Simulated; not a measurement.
# InP (F-43m): vibrational entropy S against temperature, fitted and tested on a withheld row

The database entry behind the starting cell differs from later determinations by our own check (0.1 to 0.3 % short, probably kX units), so it need not match the best structure at ambient conditions.

System: InP (F-43m), 1 In and 1 P in the cell. Cell as run: a = 4.120, b = 4.120, c = 4.120 Å, angles 60.0, 60.0, 60.0°, 2 atoms. From the study “InP (F-43m): from the cell to its phonons”.

Method: DFT LDA, scalar-relativistic, plane waves, PAW; PAW set soft_1. Settings shared by all rows: cutoff 420 eV, 20×20×20 k-mesh, 4×4×4 q-mesh, fixed occupations, PAW set soft 1. The program's warnings: phonon interpolation lacks quadrupole term. Without the field, the optical modes at Γ form one degenerate level at 304 cm⁻¹. With the macroscopic field of the longitudinal modes the top of the zone-centre spectrum lies at 337 cm⁻¹, against 304 cm⁻¹ without it. These are harmonic frequencies at zero temperature: anharmonic shifts, linewidths and thermal expansion are left out.

Harmonic thermodynamic functions per atom, from the density of states. Interpolated from a 4×4×4 q mesh.

The table, with one value held back:

| temperature (K) | vibrational entropy S (J/mol-atom/K) |
| --- | --- |
| 0 | 0.00 |
| 50 | 4.59 |
| 100 | 11.60 |
| 200 | 23.30 |
| 300 | 31.98 |
| 400 | 38.61 |
| 500 | 43.92 |
| 600 | ? |
| 700 | 52.08 |
| 800 | 55.35 |
| 900 | 58.25 |
| 1000 | 60.85 |

Fit the rows given and predict the vibrational entropy S at temperature = 600 K.

**Law.** At high temperature the harmonic entropy is S = 3R [ln(T/θ₀) + 1] + b/T², with kθ₀ the geometric mean of ħω, so S − 3R ln T is a straight line in 1/T² (3R = 24.943 J/(mol K), T in K). Only rows from 300 K up are used. In symbols, S − 3R ln T = c0 + c1 (10⁴/T²), with vibrational entropy S in J/mol-atom/K.

**Fit.** Least squares on 7 rows: the means are 0.0388556 for 10⁴/T² and -111.116 for S − 3R ln T; the sums about the means are Sxx = 0.00819644 and Sxy = 0.0942511. So c1 = Sxy/Sxx = 11.499 and c0 = -111.116 − c1 × 0.0388556 = -111.563.

| temperature (K) | 10⁴/T² | S − 3R ln T | computed | fit | computed − fit |
| --- | --- | --- | --- | --- | --- |
| 300 | 0.11111 | -110.2917 | 31.98 | 31.986 | -0.006 |
| 400 | 0.0625 | -110.8375 | 38.61 | 38.603 | 0.007 |
| 500 | 0.04 | -111.0935 | 43.92 | 43.910 | 0.010 |
| 700 | 0.020408 | -111.3262 | 52.08 | 52.078 | 0.002 |
| 800 | 0.015625 | -111.3869 | 55.35 | 55.354 | -0.004 |
| 900 | 0.012346 | -111.4249 | 58.25 | 58.254 | -0.004 |
| 1000 | 0.01 | -111.4529 | 60.85 | 60.855 | -0.005 |

The intercept is 3R (1 − ln θ₀), so θ₀ = exp(1 − c0/3R) = 238 K, or 165 cm⁻¹.

**Prediction.** At temperature = 600 K, 10⁴/T² = 0.027778, the fit gives S − 3R ln T = -111.2436, so the law predicts 48.318 J/mol-atom/K. The computed value is 48.32 J/mol-atom/K, within one unit of its last digit of the prediction. The row lies between fitted rows, so this is an interpolation.

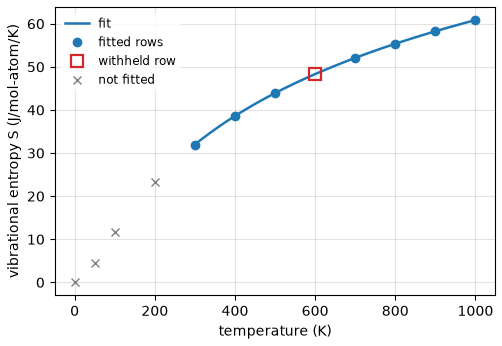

The rows, the fitted law and the withheld row.

Run time: 8.6 min on 8 threads of Arm Neoverse V1, shared host (DFPT phonons, LDA, InP, 2 atoms, k-mesh 20×20×20, cutoff 420 eV, q-mesh 4×4×4).

[Hosts, paths, dates, database ids (printed as entryN), source tags and the programs' standing remarks are cut or masked in the printed files.]
